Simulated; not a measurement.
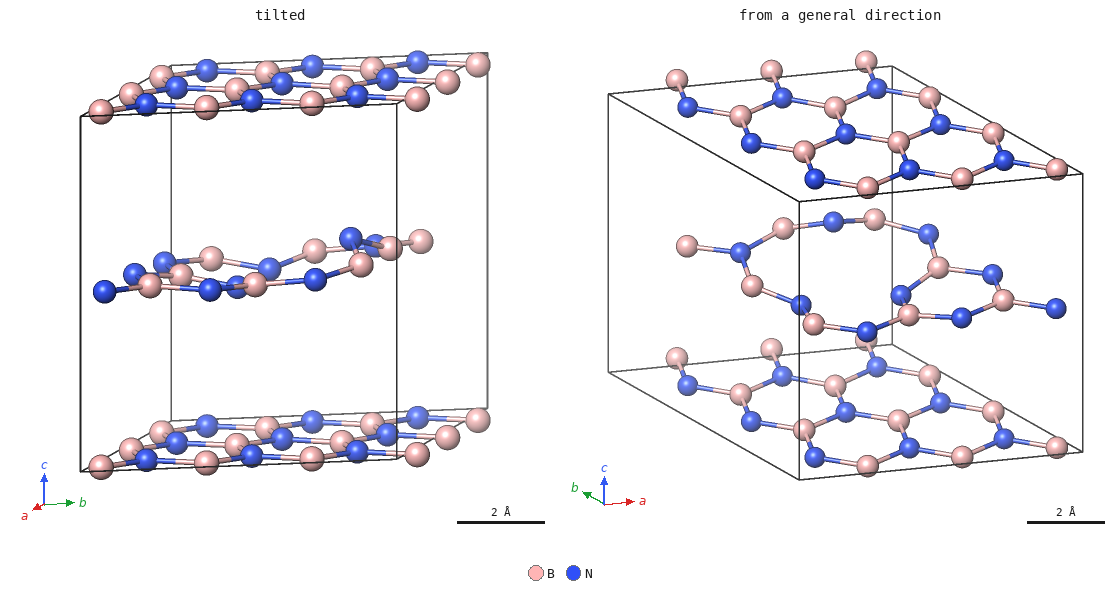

Figure: ball-and-stick view slightly off an axis and from a general direction. The frame is the supercell; atoms at its boundary are shown with their periodic copies. The host is BN, in a cell of 36 sites, and the cell carries a charge of -2.

### What kind of defect was put in?

A boron vacancy. Around the empty site lie three N at about 1.6 to 1.7 Å.

Level of theory and settings: DFT PBE, scalar-relativistic, plane waves, PAW, plane waves to 420 eV, a 2×2×2 grid in reciprocal space, Gaussian smearing of 0.01 eV, collinear spins.

### Is there a net spin in the supercell?

Yes, 1.0 μB in the cell.

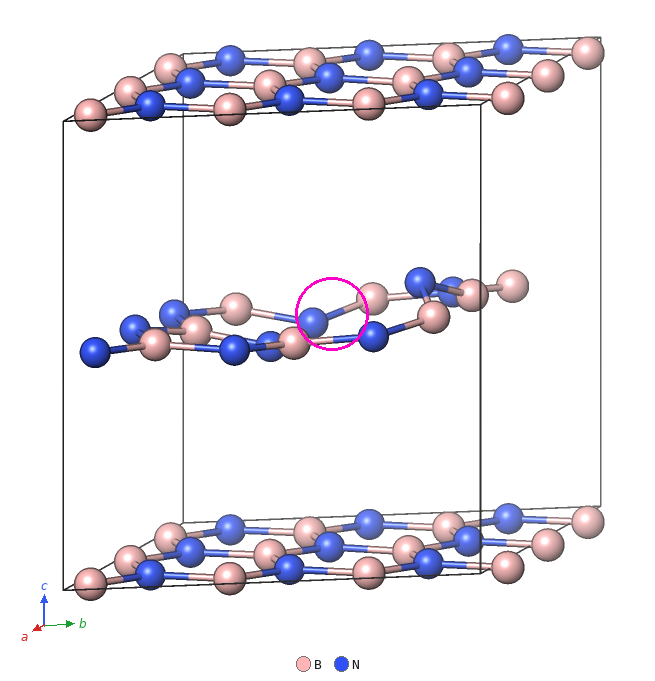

The same cell with a ring at the defect's site.

The atoms were relaxed in the host's cell with DFT PBE, scalar-relativistic, plane waves, PAW.

The PBE relaxation behind this (35 atoms in its input) needed 3.4 min of wall time on 4 threads of Arm Neoverse V1, with a peak memory of 1.6 GiB. The machine was shared with other jobs. The program was a development build.
